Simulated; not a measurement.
**Single-point calculation of Cu$_{8}$HO (part 1 of 2)**

System: Cu$_{8}$HO (slab, 20 atoms in the cell).
Method: DFT PBE+D3(BJ), scalar-relativistic, plane waves, PAW, no spin polarisation.

The structure derives from an entry of the Crystallography Open Database. It belongs to a series of runs on one base structure; here: the whole at its places in the relaxed adsorbed structure. Figures and captions count atoms from 1; the log counts them from 0 in places.

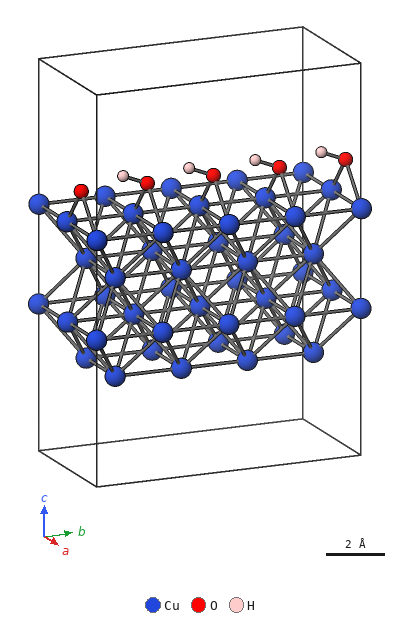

Fig. 1: The structure (ball-and-stick view of the 1 × 2 repeat of the cell, with the vacuum cut short, seen slightly off an axis). An atom can appear more than once, as a periodic image.

The input
```yaml
crystal:
  lattice:
    - [5.0393684366, 0.0, 0.0]
    - [0.0, 5.0393684366, 0.0]
    - [0.0, 0.0, 25.0265573916]
  atoms:
    - { symbol: Cu, position: [0.25, 0.25, 0.3196604261] }
    - { symbol: Cu, position: [0.25, 0.75, 0.3196604261] }
    - { symbol: Cu, position: [0.75, 0.25, 0.3196604261] }
    - { symbol: Cu, position: [0.75, 0.75, 0.3196604261] }
    - { symbol: Cu, position: [0.5, 0.5, 0.3908522312] }
    - { symbol: Cu, position: [0.5, 0.0, 0.3908522312] }
    - { symbol: Cu, position: [0.0, 0.5, 0.3908522312] }
    - { symbol: Cu, position: [0.0, 0.0, 0.3908522312] }
    - { symbol: Cu, position: [0.7498763522, 0.7501233852, 0.4626548721] }
    - { symbol: Cu, position: [0.7498798662, 0.2501336741, 0.462655088] }
    - { symbol: Cu, position: [0.2498499803, 0.7490008075, 0.464439245] }
    - { symbol: Cu, position: [0.2498491445, 0.2490164944, 0.4644394635] }
    - { symbol: Cu, position: [0.0092751844, -0.0007840754, 0.5360448769] }
    - { symbol: Cu, position: [0.0088650899, 0.4992173449, 0.5360456403] }
    - { symbol: Cu, position: [0.4906670037, -0.0007506458, 0.5360243119] }
    - { symbol: Cu, position: [0.4902661522, 0.4992451514, 0.5360426931] }
    - { symbol: O, position: [0.7494583004, 1.493465418, 0.5938733307] }
    - { symbol: O, position: [0.7499487455, 0.9934480695, 0.5938569139] }
    - { symbol: H, position: [0.749490418, 1.3103728223, 0.6086816795] }
    - { symbol: H, position: [0.7498069881, 0.8103469991, 0.6086652533] }
basis:
  ecutwfc: 420
kpoints:
  mp_grid: { grid: [4, 4, 1] }
hamiltonian:
  xc: pbe
  dispersion: d3bj
scf:
  occupations: { method: gaussian, width: 0.1 }
output:
  forces: true
  eigenvalues: true
  write_density: true
  volumetric_format: npy
efield:
  axis: 3
  dipole_correction: true
  ramp_width: 0.04
```

Machine: 4 threads of Arm Neoverse V1, 24 GiB of memory available, shared host.

Launch command:
```bash
dft run input.yaml --threads 4 --pin off --max-ram 10240MiB --backend cpu --events-out ev --progress --plain --runs-dir out
```

The program's output
```
Engine: dft, aarch64-unknown-linux-gnu
Pseudopotentials: kind: paw
Pseudopotential: Cu, paw, valence charge 19, recommended cutoff 420 eV (normal), Cu.paw
Pseudopotential: O, paw, valence charge 6, recommended cutoff 420 eV (normal), O.paw
Pseudopotential: H, paw, valence charge 1, recommended cutoff 420 eV (normal), H.paw
Functional definition: PBE
  parameter kappa = 0.804
  parameter beta = 0.06672455060314922
  exchange = pbe_x(kappa = kappa, mu = beta*pi^2/3)
  correlation = pbe_c(beta = beta)
Crystal: 20 atoms, lattice volume = 635.555 Å³
Basis set: ecut = 420 eV, 12463 PW (Γ), exchange–correlation on 72×72×360 points (8 copies of the dense FFT grid, shifted against one another)
Bands: 191, of which v1, the nominal top of the filled ones, is band 159 counted from 1 (158 counted from 0)
Symmetry: 1 space group operations
Space group: P1 (ITA 1), of the structure as read, at distance tolerance 8.6e-5 Å
k-points: 10 of 16 (time reversal used)
Non-local potential: Cu, projectors of the file, l = 0: 3, l = 1: 2, l = 2: 3, l = 3: 1
Non-local potential: O, projectors of the file, l = 0: 2, l = 1: 2, l = 2: 1
Non-local potential: H, projectors of the file, l = 0: 2, l = 1: 1
PAW form: soft (Blöchl's): semilocal exchange-correlation on the pseudo side does not see the compensation charge
PAW one-centre angular grid: Cu, 590 points (default); XC on 64 Gauss nodes
PAW one-centre angular grid: O, 110 points (default); XC on 64 Gauss nodes
PAW one-centre angular grid: H, 110 points (default); XC on 64 Gauss nodes
Initial density: superposition of atomic densities (neutral atoms: chi_scale 0, normalization atom), corrected by the library's trained network
Initial wavefunctions: pseudopotential atomic-orbital guess
Functional: x = pbe(κ = 0.804, μ = 0.2195149727645171), c = pbe(β = 0.06672455060314922)
SCF iter   1: F=—  HF=-107171.887939 eV  |F-HF|=—  |Δ(HF+E_count)|=         —  Δρ=2.87e-3  dr2=1.57e-1  ethr=1.77e-3  p=-0.037 e·Å  D=-1.06e-2 V/Å  ΔV_dip=0.26 eV  dr2_dipole=1.14e-2  V_vac-E_F(+/−)=4.73/4.46 eV  ⟨swp⟩=9.5  Hψ=9073  notcnv=0  defer=124
efield: sawtooth ramp at fractional position 0.9442 (placed from the atoms, in the widest stretch of the axis that holds none; the zero of the levels goes with the place), width 0.0400; the density the first Hamiltonian is built on has a dipole p = -0.037 e·Å; the dipole correction subtracts the counter field D = -1.06e-2 V/Å, which shifts the + side's vacuum level by +0.26 eV against the − side's; the planar-averaged density in the ramp window peaks in size at 3.8e-5 e/Å³
preconditioner: auto → LDOS  [metal: Δε(μ)=0.073 eV  Ē_g=8.739 eV  σ=0.100 eV  W_gap=0.37  n_scr=138 (ndim 8)  ℏωp=20.3 eV  f_vac=0.637  D(μ)=6.12/eV (n_scr^D=22)  β→1.0]
SCF iter   2: F=—  HF=-107171.906813 eV  |F-HF|=—  |Δ(HF+E_count)|=   1.89e-2  Δρ=4.37e-3  dr2=9.78e-2  ethr=4.95e-5  p=-0.084 e·Å  D=-2.38e-2 V/Å  ΔV_dip=0.60 eV  dr2_dipole=3.17e-4  V_vac-E_F(+/−)=5.27/4.68 eV  ⟨swp⟩=2.4  Hψ=3769  notcnv=0  defer=246
SCF iter   3: F=—  HF=-107171.887326 eV  |F-HF|=—  |Δ(HF+E_count)|=   1.95e-2  Δρ=7.96e-4  dr2=5.44e-3  ethr=3.08e-5  p=-0.079 e·Å  D=-2.24e-2 V/Å  ΔV_dip=0.56 eV  dr2_dipole=2.60e-6  V_vac-E_F(+/−)=5.17/4.61 eV  ⟨swp⟩=2.0  Hψ=2590  notcnv=0  defer=246
SCF iter   4: F=—  HF=-107171.887502 eV  |F-HF|=—  |Δ(HF+E_count)|=   1.76e-4  Δρ=6.20e-4  dr2=2.71e-3  ethr=1.71e-6  p=-0.073 e·Å  D=-2.08e-2 V/Å  ΔV_dip=0.52 eV  dr2_dipole=1.73e-6  V_vac-E_F(+/−)=5.10/4.58 eV  ⟨swp⟩=3.0  Hψ=3157  notcnv=0  defer=246
SCF iter   5: F=—  HF=-107171.887531 eV  |F-HF|=—  |Δ(HF+E_count)|=   2.97e-5  Δρ=3.32e-4  dr2=7.78e-4  ethr=8.51e-7  p=-0.075 e·Å  D=-2.15e-2 V/Å  ΔV_dip=0.54 eV  dr2_dipole=1.50e-5  V_vac-E_F(+/−)=5.12/4.59 eV  ⟨swp⟩=2.0  Hψ=2575  notcnv=0  defer=246
SCF iter   6: F=—  HF=-107171.887555 eV  |F-HF|=—  |Δ(HF+E_count)|=   2.37e-5  Δρ=1.59e-4  dr2=1.88e-4  ethr=2.45e-7  p=-0.075 e·Å  D=-2.14e-2 V/Å  ΔV_dip=0.54 eV  dr2_dipole=2.02e-5  V_vac-E_F(+/−)=5.12/4.59 eV  ⟨swp⟩=2.0  Hψ=2425  notcnv=0  defer=246
SCF iter   7: F=—  HF=-107171.887624 eV  |F-HF|=—  |Δ(HF+E_count)|=   6.89e-5  Δρ=8.76e-5  dr2=5.67e-5  ethr=5.93e-8  p=-0.075 e·Å  D=-2.13e-2 V/Å  ΔV_dip=0.53 eV  dr2_dipole=2.94e-6  V_vac-E_F(+/−)=5.12/4.59 eV  ⟨swp⟩=2.0  Hψ=2579  notcnv=0  defer=246
SCF iter   8: F=—  HF=-107171.887700 eV  |F-HF|=—  |Δ(HF+E_count)|=   7.61e-5  Δρ=2.77e-5  dr2=4.38e-6  ethr=1.78e-8  p=-0.075 e·Å  D=-2.13e-2 V/Å  ΔV_dip=0.53 eV  dr2_dipole=2.46e-7  V_vac-E_F(+/−)=5.12/4.59 eV  ⟨swp⟩=2.0  Hψ=2544  notcnv=0  defer=229
SCF iter   9: F=—  HF=-107171.887704 eV  |F-HF|=—  |Δ(HF+E_count)|=   4.54e-6  Δρ=1.41e-5  dr2=1.41e-6  ethr=1.38e-9  p=-0.075 e·Å  D=-2.13e-2 V/Å  ΔV_dip=0.53 eV  dr2_dipole=1.12e-7  V_vac-E_F(+/−)=5.12/4.59 eV  ⟨swp⟩=2.7  Hψ=2832  notcnv=0  defer=229
SCF iter  10: F=—  HF=-107171.887706 eV  |F-HF|=—  |Δ(HF+E_count)|=   1.90e-6  Δρ=6.69e-6  dr2=2.27e-7  ethr=4.43e-10  p=-0.075 e·Å  D=-2.13e-2 V/Å  ΔV_dip=0.53 eV  dr2_dipole=2.14e-9  V_vac-E_F(+/−)=5.12/4.59 eV  ⟨swp⟩=2.0  Hψ=2496  notcnv=0  defer=229
SCF iter  11: F=-107171.887708 eV  HF=-107171.887707 eV  |F-HF|=3.88e-7  |Δ(HF+E_count)|=   1.10e-6  Δρ=2.91e-6  dr2=5.06e-8  ethr=3.14e-11  p=-0.075 e·Å  D=-2.13e-2 V/Å  ΔV_dip=0.53 eV  dr2_dipole=1.30e-13  V_vac-E_F(+/−)=5.12/4.59 eV  ⟨swp⟩=18.0  Hψ=10994  notcnv=0
SCF 1 converged in 11 iterations: F = -107171.887708 eV  dr2 = 5.06e-8
  greatest PAW one-centre occupation: 1.000 electrons in one spin orbital (limit 2), on the Cu atom at site 2 (counted from 0), in its partial waves of l = 0
```

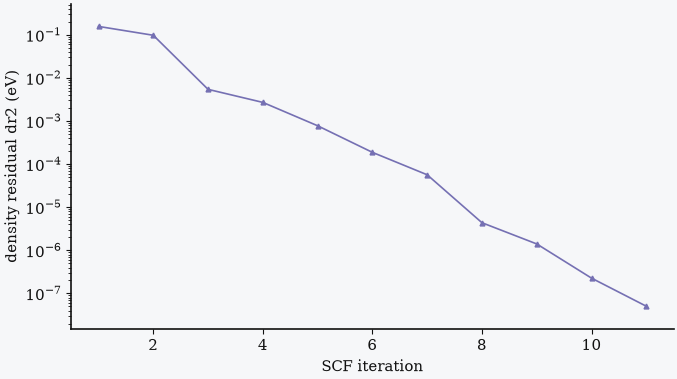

Fig. 2: Convergence of the self-consistent field: density residual dr2 against the SCF iteration. The residual falls at every step.

```
SCF converged after 11 iterations
Free energy (F): -107171.887708 eV
Harris-Foulkes:  -107171.887707 eV  (|F-HF|=3.88e-7)
Internal energy: -107171.852500 eV  (E = F + TS)
E sigma→0 (E₀):  -107171.870104 eV
Entropy (-TS):   -0.035208 eV (-1.760 meV/atom)
Fermi energy:    1.924798 eV
Dipole field:    D = -0.021336 V/Å  (p = -0.074938 e·Å, saw-weighted, corrected)
Work function:   Φ+ = 5.1238 eV   Φ− = 4.5898 eV
Levels:          The Fermi level and band energies are counted from a zero that moves with the ramp; work functions are not
--- Per-component energies (eV) ---
  E_band       = -10325.058614
  E_kinetic    = 5176.817686
  E_local      = -801258.793619  (includes V_loc(G=0)·N_el)
  E_nonlocal   = 6355.396506
  E_hartree    = 394393.184071
  E_xc         = -1591.792421
  E_vxc        = -2051.485499  (∫ρ·V_xc dr)
  E_paw        = -26937.937009  (= ΣΔE_a)
  E_vpaw       = -7328.448355  (= ΣTr[D̂ρ^β])
  E_aug_tail   = 0.006770  (compensation charges beyond the density's cutoff)
  E_efield     = 0.000799  (sawtooth field / dipole correction)
  E_vefield    = -4.961662  (∫n·V_field dr)
  E_ewald      = 316698.410978
  E_disp       = -7.146262  (pairwise vdW)
  E_smearing   = -0.035208  (= −TS)
  E_closure    = 0.000000  (closes the sum)
  Σ components = -107171.887708   (vs F -107171.887708, Δ=0.00e0)
--- Forces (eV/Å), atoms counted from 1 ---
  atom   1  Cu    -0.00014984     0.00086651     0.04871311
  atom   2  Cu    -0.00015135     0.00088036     0.04870997
  atom   3  Cu     0.00005814    -0.00108081     0.01138840
  atom   4  Cu     0.00005717    -0.00106476     0.01138706
  atom   5  Cu    -0.09581905    -0.00334930    -0.02881939
  atom   6  Cu    -0.09580819    -0.00326744    -0.02845229
  atom   7  Cu     0.09350505    -0.00330551    -0.02893436
  atom   8  Cu     0.09353134    -0.00335559    -0.02895487
  atom   9  Cu     0.00020888     0.00023610     0.00200942
  atom  10  Cu     0.00014033     0.00020710     0.00196924
  atom  11  Cu     0.00023492     0.00072056    -0.00137584
  atom  12  Cu     0.00027061     0.00064325    -0.00140108
  atom  13  Cu    -0.00252765     0.00087723    -0.00118190
  atom  14  Cu    -0.00153459     0.00078966    -0.00137594
  atom  15  Cu     0.00223291     0.00083557    -0.00094642
  atom  16  Cu     0.00321363     0.00081630    -0.00157307
  atom  17  O      0.00129230     0.00577031    -0.00237589
  atom  18  O     -0.00005279     0.00600476    -0.00111118
  atom  19  H      0.00113410    -0.00194318     0.00103717
  atom  20  H      0.00016401    -0.00126594     0.00131932
  max |Σ_I F_I| component: 3.14e-5 eV/Å
--- Band table (eV; the first three rows and the last of 10) ---
  k-point 0: bands = ["-110.7761", "-110.7700", "-110.7548", "-110.7495", "-110.7494", "-110.7439", "-110.6476", "-110.6421", "-110.3741", "-110.3686", "-110.3677", "-110.3621", "-110.3003", "-110.2947", "-110.2711", "-110.2655", "-68.1759", "-68.1755", "-68.1739", "-68.1738", "-68.1704", "-68.1521", "-68.1493", "-68.1478", "-68.1332", "-68.1129", "-68.1102", "-68.1070", "-68.1044", "-68.1035", "-68.0970", "-68.0946", "-68.0902", "-68.0871", "-68.0727", "-68.0148", "-68.0060", "-68.0029", "-67.9991", "-67.9952",
      "-67.8219", "-67.8169", "-67.7806", "-67.7749", "-67.7501", "-67.7450", "-67.7304", "-67.7219", "-67.7176", "-67.7159", "-67.7155", "-67.7143", "-67.7121", "-67.7102", "-67.7087", "-67.6970", "-67.6649", "-67.6498", "-67.6488", "-67.6449", "-67.6440", "-67.6318", "-67.6130", "-67.6081", "-18.1958", "-16.8432", "-7.0980", "-6.9619", "-5.5811", "-4.2764", "-3.2478", "-3.1939", "-3.1577", "-3.1180", "-3.1156", "-3.1094", "-2.9872", "-2.8676", "-2.8500", "-2.7878",
      "-2.4426", "-2.4359", "-2.4264", "-2.4063", "-2.3953", "-2.1481", "-2.1266", "-2.0658", "-1.9379", "-1.9328", "-1.8337", "-1.7229", "-1.5694", "-1.4360", "-1.3887", "-1.3876", "-1.3656", "-1.3537", "-1.2425", "-1.2354", "-1.1868", "-1.1401", "-1.0277", "-1.0039", "-1.0034", "-0.9764", "-0.9757", "-0.9502", "-0.9424", "-0.9306", "-0.9181", "-0.8722", "-0.7892", "-0.7272", "-0.7071", "-0.5246", "-0.5206", "-0.4974", "-0.4661", "-0.4308",
      "-0.4201", "-0.3593", "-0.3275", "-0.3179", "-0.2106", "-0.1841", "-0.0427", "-0.0163", "0.0514", "0.0775", "0.0794", "0.0892", "0.0985", "0.1183", "0.1418", "0.1558", "0.1784", "0.2768", "0.2851", "0.3033", "0.3130", "0.3570", "0.3574", "0.3664", "0.3724", "0.4165", "0.4294", "0.4547", "0.4799", "0.6201", "0.7019", "0.7506", "0.7667", "0.8560", "1.3265", "1.5716", "1.5799", "1.5908", "1.6264", "1.7125",
      "1.8941", "1.8952", "2.2821", "2.8053", "4.4466", "4.5666", "4.9450", "5.4004", "5.5128", "6.1874", "6.3561", "6.6428", "6.7342", "6.9017", "7.3854", "7.4322", "8.0475", "8.1963", "8.6179", "8.6700", "9.1529", "9.4279", "9.4400", "9.6267", "9.6627", "9.9602", "10.2759", "10.3869", "10.6576", "10.7616", "10.9800"]
```

Time and hardware: the PBE+D3(BJ) single point behind this (20 atoms in its input) took 47 s of wall time on 4 threads of Arm Neoverse V1. The machine was shared, and the program was a development build.
